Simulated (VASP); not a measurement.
# MgTe: electron bands

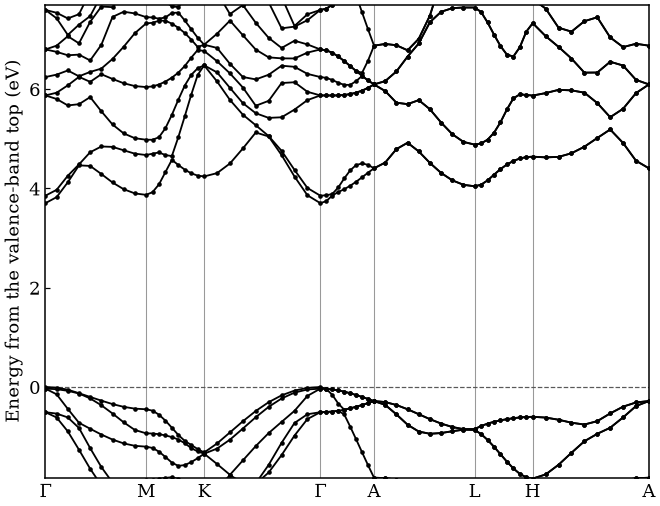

MgTe (space group P6₃mc, No. 186), with a = 4.520 Å and c = 7.330 Å. The bands below were computed with TB-mBJ in VASP (a plane-wave cutoff of 350 eV and 6 × 6 × 4 k-points). Dots are the computed points. Zero is the top of the valence band.

Both band edges lie at Γ on this path. The gap is 3.70 eV and direct on this path, to within 0.01 eV. The run leaves out spin–orbit coupling, which for Te splits and shifts bands noticeably.

| point | highest filled (eV) | lowest empty (eV) | difference (eV) |
| --- | --- | --- | --- |
| Γ | 0.00 | 3.70 | 3.70 |
| M | −0.45 | 3.87 | 4.32 |
| K | −1.32 | 4.24 | 5.56 |
| A | −0.28 | 4.41 | 4.69 |
| L | −0.85 | 4.04 | 4.89 |
| H | −0.60 | 4.64 | 5.24 |

Run time: 38 s on 8 MPI ranks of Intel Xeon Platinum 8488C (Sapphire Rapids), shared host (VASP, SCF and bands, TB-mBJ, MgTe, 4 atoms, k-mesh 6×6×4, cutoff 350 eV).
